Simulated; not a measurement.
**BeGaH (singlet): RPA-PBE over a scan of the distance Ga1–Be2, cc-pVTZ**

Aim: run BeGaH (singlet) with these functionals over a scan of the distance Ga1–Be2, and hold them against the top wave-function level at the same points.

Method: cc-pVTZ, all electrons in the functionals, frozen cores in the correlation of double hybrids and RPA; program: unnamed code, Gaussian basis.

To be run: RPA-PBE, at 2.090 Å; 2.294 Å; 2.541 Å; 3.087 Å; 4.179 Å; 6.292 Å.

15 further runs of the same task are left out: 3 for a known fault of the program, 10 that didn't finish, 2 set aside as unsound or not needed.

## Step 1: The system

The geometry derives from a PBE0/def2-TZVP stationary point (not a proven minimum). One bond is set to the value named and the two fragments are kept rigid. No spin-orbit coupling is included. The filled d shell of Ga may be among the frozen orbitals whatever the setting's name suggests; the logs give the count.

3 atoms, charge 0, spin multiplicity 1.

Atoms are counted from 1 here; the program's logs count them from 0.

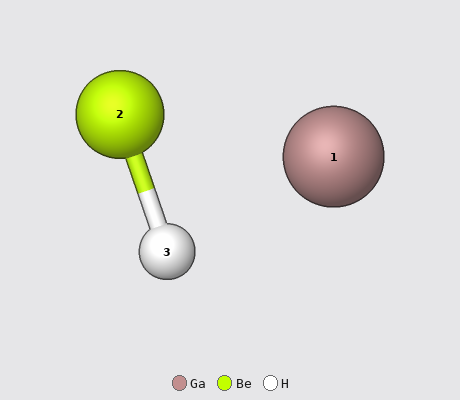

The geometry (gallium pink, beryllium green, hydrogen white); atoms are numbered from 1 in the order of the file.

No dispersion term is added.

The geometry shown and the zero of energy belong to the point 2.294 Å. The yardstick, RCCSDT(Q), and other wave-function levels (R restricted, U unrestricted, valence and pair active spaces) come from earlier runs.

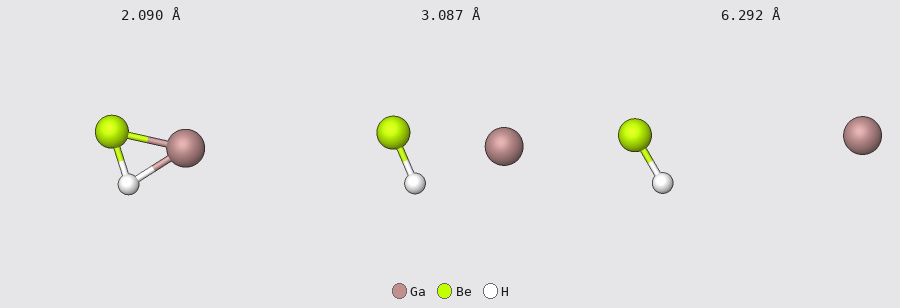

Three points of the scan; sticks are drawn by distance.

## Step 2: RPA-PBE, 2.090 Å

The input, in.yaml:

```yaml
crystal:
  periodic: [false, false, false]
  atoms:
    - {symbol: Ga, position_ang: [0.000000, 0.005289, 0.253395]}
    - {symbol: Be, position_ang: [0.000000, -0.175869, -1.828739]}
    - {symbol: H, position_ang: [0.000000, 1.206611, -1.177204]}
basis:
  gaussian: {orbitals: cc-pVTZ}
magnetization: {spin_polarized: true, initial_magnetization: 0}
hamiltonian: {xc: {name: PBE}}
correlation: {method: rpa, electrons: outside_noble_gas}
```

Command:

```bash
> dft run in.yaml --threads 1 --pin off --events-out ev --progress --plain --max-ram 2393MiB
```

Log:

```text
Functional definition: PBE
  name "PBE"
  cite "Perdew, Burke & Ernzerhof, Phys. Rev. Lett. 77, 3865 (1996) doi:10.1103/PhysRevLett.77.3865"
  parent pbe
  parameter kappa = 0.804
  parameter beta = 0.06672455060314922
  exchange = pbe_x(kappa = kappa, mu = beta*pi^2/3)
  correlation = pbe_c(beta = beta)
542 factors; integrals over basis functions are off by at most 1.2e-3 eV
mean field evaluation 1: about -52783.5762 eV, gradient 1.7e1 eV
mean field evaluation 2: about -52783.5739 eV, gradient 1.7e1 eV
mean field evaluation 4: about -52784.1867 eV, gradient 7.3e0 eV
mean field evaluation 8: about -52784.9896 eV, gradient 1.6e-1 eV
mean field evaluation 16: about -52784.9900 eV, gradient 1.4e-5 eV
mean field evaluation 32: about -52785.0200 eV, gradient 3.4e-3 eV
mean field evaluation 64: about -52784.0796 eV, gradient 4.0e0 eV
mean field evaluation 96: about -52784.9443 eV, gradient 2.2e0 eV
mean field evaluation 128: about -52783.8067 eV, gradient 3.6e0 eV
mean field evaluation 160: about -52784.9900 eV, gradient 2.9e-1 eV
mean field -52785.01997944 eV, -1939.8137052729 hartree, gradient 1.4e-6 eV, S^2 0.334747; 17 other end points of the search recorded, 0 dependent functions left out
15 core orbitals not correlated: weight in the atoms' cores, before any rotation towards them, 0.997 or more for the frozen orbitals, at most 0.003 for the correlated occupied ones
reference -52745.88167616 eV, -1938.3753991561 hartree; 3, 3 occupied and 69, 69 virtual orbitals, 542 factors
Total energy: -52752.38161316 eV, -1938.6142674351 hartree
```

Wall time 21 s (1 thread of Arm Neoverse V2, shared host).

From the report: ⟨S²⟩ of the determinant 0.335 (pure singlet: 0.00).

## Step 3: RPA-PBE, 2.294 Å

The input, in.yaml:

```yaml
crystal:
  periodic: [false, false, false]
  atoms:
    - {symbol: Ga, position_ang: [0.000000, 0.007510, 0.278920]}
    - {symbol: Be, position_ang: [0.000000, -0.191322, -2.006345]}
    - {symbol: H, position_ang: [0.000000, 1.191158, -1.354810]}
basis:
  gaussian: {orbitals: cc-pVTZ}
magnetization: {spin_polarized: true, initial_magnetization: 0}
hamiltonian: {xc: {name: PBE}}
correlation: {method: rpa, electrons: outside_noble_gas}
```

Launched as before.

Log, cut to the lines that bear on the results:

```text
Functional definition: PBE
  name "PBE"
  cite "Perdew, Burke & Ernzerhof, Phys. Rev. Lett. 77, 3865 (1996) doi:10.1103/PhysRevLett.77.3865"
  parent pbe
[...]
544 factors; integrals over basis functions are off by at most 1.3e-3 eV
[...]
mean field -52785.16725797 eV, -1939.8191176591 hartree, gradient 2.8e-6 eV, S^2 0.208235; 18 other end points of the search recorded, 0 dependent functions left out
15 core orbitals not correlated: weight in the atoms' cores, before any rotation towards them, 0.998 or more for the frozen orbitals, at most 0.001 for the correlated occupied ones
reference -52746.18363745 eV, -1938.3864960289 hartree; 3, 3 occupied and 69, 69 virtual orbitals, 544 factors
Total energy: -52752.66434560 eV, -1938.6246576606 hartree
```

It took 39 s on 1 thread of Arm Neoverse V2, shared host.

From the report: ⟨S²⟩ of the determinant 0.208 (pure singlet: 0.00).

## Step 4: RPA-PBE, 2.541 Å

The input, in.yaml:

```yaml
crystal:
  periodic: [false, false, false]
  atoms:
    - {symbol: Ga, position_ang: [0.000000, 0.010201, 0.309852]}
    - {symbol: Be, position_ang: [0.000000, -0.210049, -2.221584]}
    - {symbol: H, position_ang: [0.000000, 1.172431, -1.570049]}
basis:
  gaussian: {orbitals: cc-pVTZ}
magnetization: {spin_polarized: true, initial_magnetization: 0}
hamiltonian: {xc: {name: PBE}}
correlation: {method: rpa, electrons: outside_noble_gas}
```

Launched as before.

Log, cut to the lines that bear on the results:

```text
Functional definition: PBE
  name "PBE"
  cite "Perdew, Burke & Ernzerhof, Phys. Rev. Lett. 77, 3865 (1996) doi:10.1103/PhysRevLett.77.3865"
  parent pbe
[...]
543 factors; integrals over basis functions are off by at most 1.3e-3 eV
[...]
mean field -52785.05439678 eV, -1939.8149700868 hartree, gradient 2.9e-6 eV, S^2 0.326733; 15 other end points of the search recorded, 0 dependent functions left out
15 core orbitals not correlated: weight in the atoms' cores, before any rotation towards them, 0.999 or more for the frozen orbitals, at most 0.000 for the correlated occupied ones
reference -52746.30097966 eV, -1938.3908082756 hartree; 3, 3 occupied and 69, 69 virtual orbitals, 543 factors
Total energy: -52752.59170360 eV, -1938.6219881164 hartree
```

It took 21 s on 1 thread of Arm Neoverse V2, shared host.

From the report: ⟨S²⟩ of the determinant 0.327 (pure singlet: 0.00).

From 2.294 Å: +0.073 eV.

## Step 5: RPA-PBE, 3.087 Å

The input, in.yaml:

```yaml
crystal:
  periodic: [false, false, false]
  atoms:
    - {symbol: Ga, position_ang: [0.000000, 0.016148, 0.378202]}
    - {symbol: Be, position_ang: [0.000000, -0.251429, -2.697180]}
    - {symbol: H, position_ang: [0.000000, 1.131051, -2.045645]}
basis:
  gaussian: {orbitals: cc-pVTZ}
magnetization: {spin_polarized: true, initial_magnetization: 0}
hamiltonian: {xc: {name: PBE}}
correlation: {method: rpa, electrons: outside_noble_gas}
```

The command is unchanged.

Log, cut to the lines that bear on the results:

```text
Functional definition: PBE
  name "PBE"
  cite "Perdew, Burke & Ernzerhof, Phys. Rev. Lett. 77, 3865 (1996) doi:10.1103/PhysRevLett.77.3865"
  parent pbe
[...]
541 factors; integrals over basis functions are off by at most 9.9e-4 eV
[...]
mean field -52784.46954112 eV, -1939.7934770377 hartree, gradient 2.8e-6 eV, S^2 0.606254; 16 other end points of the search recorded, 0 dependent functions left out
15 core orbitals not correlated: weight in the atoms' cores, before any rotation towards them, 0.999 or more for the frozen orbitals, at most 0.000 for the correlated occupied ones
reference -52746.04830316 eV, -1938.3815225854 hartree; 3, 3 occupied and 69, 69 virtual orbitals, 541 factors
Total energy: -52752.05139250 eV, -1938.6021320497 hartree
```

It took 18 s on 1 thread of Arm Neoverse V2, shared host.

From the report: ⟨S²⟩ of the determinant 0.606 (pure singlet: 0.00). The determinant is far from a pure spin state, so its energy mixes those of several spin states (harmless only where they are near-degenerate, as at dissociation).

From 2.294 Å: +0.613 eV.

## Step 6: RPA-PBE, 4.179 Å

The input, in.yaml:

```yaml
crystal:
  periodic: [false, false, false]
  atoms:
    - {symbol: Ga, position_ang: [0.000000, 0.028042, 0.514901]}
    - {symbol: Be, position_ang: [0.000000, -0.334188, -3.648371]}
    - {symbol: H, position_ang: [0.000000, 1.048292, -2.996836]}
basis:
  gaussian: {orbitals: cc-pVTZ}
magnetization: {spin_polarized: true, initial_magnetization: 0}
hamiltonian: {xc: {name: PBE}}
correlation: {method: rpa, electrons: outside_noble_gas}
```

Launched as before.

Log, cut to the lines that bear on the results:

```text
Functional definition: PBE
  name "PBE"
  cite "Perdew, Burke & Ernzerhof, Phys. Rev. Lett. 77, 3865 (1996) doi:10.1103/PhysRevLett.77.3865"
  parent pbe
[...]
536 factors; integrals over basis functions are off by at most 6.9e-4 eV
[...]
mean field -52783.77951925 eV, -1939.7681192015 hartree, gradient 2.1e-6 eV, S^2 0.914799; 17 other end points of the search recorded, 0 dependent functions left out
15 core orbitals not correlated: weight in the atoms' cores, before any rotation towards them, 0.999 or more for the frozen orbitals, at most 0.000 for the correlated occupied ones
reference -52745.98862486 eV, -1938.3793294485 hartree; 3, 3 occupied and 69, 69 virtual orbitals, 536 factors
Total energy: -52751.52395781 eV, -1938.5827491823 hartree
```

Wall time 21 s (1 thread of Arm Neoverse V2, shared host).

From the report: ⟨S²⟩ of the determinant 0.915 (pure singlet: 0.00). The determinant is far from a pure spin state, so its energy mixes those of several spin states (harmless only where they are near-degenerate, as at dissociation).

From 2.294 Å: +1.140 eV.

## Step 7: RPA-PBE, 6.292 Å

The input, in.yaml:

```yaml
crystal:
  periodic: [false, false, false]
  atoms:
    - {symbol: Ga, position_ang: [0.000000, -0.097239, 3.961701]}
    - {symbol: Be, position_ang: [0.000000, -0.642621, -2.306618]}
    - {symbol: H, position_ang: [0.000000, 0.739859, -1.655083]}
basis:
  gaussian: {orbitals: cc-pVTZ}
magnetization: {spin_polarized: true, initial_magnetization: 0}
hamiltonian: {xc: {name: PBE}}
correlation: {method: rpa, electrons: outside_noble_gas}
```

Launched as before.

Log, cut to the lines that bear on the results:

```text
Functional definition: PBE
  name "PBE"
  cite "Perdew, Burke & Ernzerhof, Phys. Rev. Lett. 77, 3865 (1996) doi:10.1103/PhysRevLett.77.3865"
  parent pbe
[...]
536 factors; integrals over basis functions are off by at most 7.8e-4 eV
[...]
mean field -52783.59581254 eV, -1939.7613681045 hartree, gradient 2.0e-8 eV, S^2 1.000834; 15 other end points of the search recorded, 0 dependent functions left out
15 core orbitals not correlated: weight in the atoms' cores, before any rotation towards them, 0.999 or more for the frozen orbitals, at most 0.000 for the correlated occupied ones
reference -52746.16096456 eV, -1938.3856628155 hartree; 3, 3 occupied and 69, 69 virtual orbitals, 536 factors
Total energy: -52751.49557311 eV, -1938.5817060637 hartree
```

Run time: 28 s. Hardware: 1 thread of Arm Neoverse V2, shared host.

From the report: ⟨S²⟩ of the determinant 1.001 (pure singlet: 0.00). The determinant is far from a pure spin state, so its energy mixes those of several spin states (harmless only where they are near-degenerate, as at dissociation).

From 2.294 Å: +1.169 eV.

## Step 8: The comparison

The yardstick is RCCSDT(Q), where the cluster series has nearly closed. It comes from earlier runs at the same points. Energies in eV, counted from 2.294 Å; blanks weren't run or aren't comparable.

```
    level  2.090 Å  2.294 Å  2.541 Å  3.087 Å  4.179 Å  6.292 Å
RCCSDT(Q)    0.219    0.000    0.099    0.715             1.435
  RPA-PBE    0.283    0.000    0.073    0.613    1.140    1.169
```

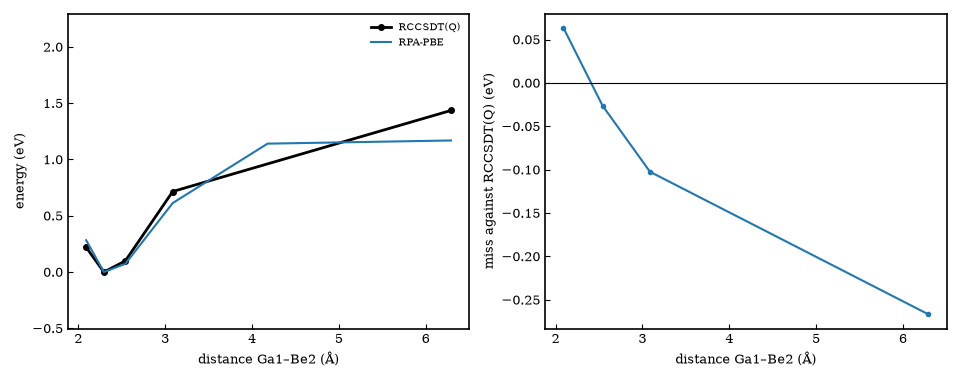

Left: the curves (the axis may cut off levels that run far away). Right: misses against RCCSDT(Q), in the same colours.

Largest miss and mean time a point (RCCSDT(Q) took 34 s a point; shared hosts):

```
  level  largest miss (eV)    where  time a point
RPA-PBE             -0.267  6.292 Å          25 s
```

## Step 9: Outcome

```
                                              quantity                value
span of the RCCSDT(Q) curve (points where it is known)             1.435 eV
                                 largest miss, RPA-PBE  -0.267 eV (6.292 Å)
```

What this shows: Misses are known at 4 of 5 points at best, and only functionals with that many are ranked. RPA-PBE strays by up to 0.267 eV, at 6.292 Å. RPA-PBE clearly breaks the spin symmetry at some points (⟨S²⟩ up to 1.00 above the pure value), so energy there is bought with a mixed spin. Functionals and the yardstick converge differently with the basis, so part of each miss in cc-pVTZ is the basis. The program flags that the yardstick's amplitudes may have other solutions at some points.
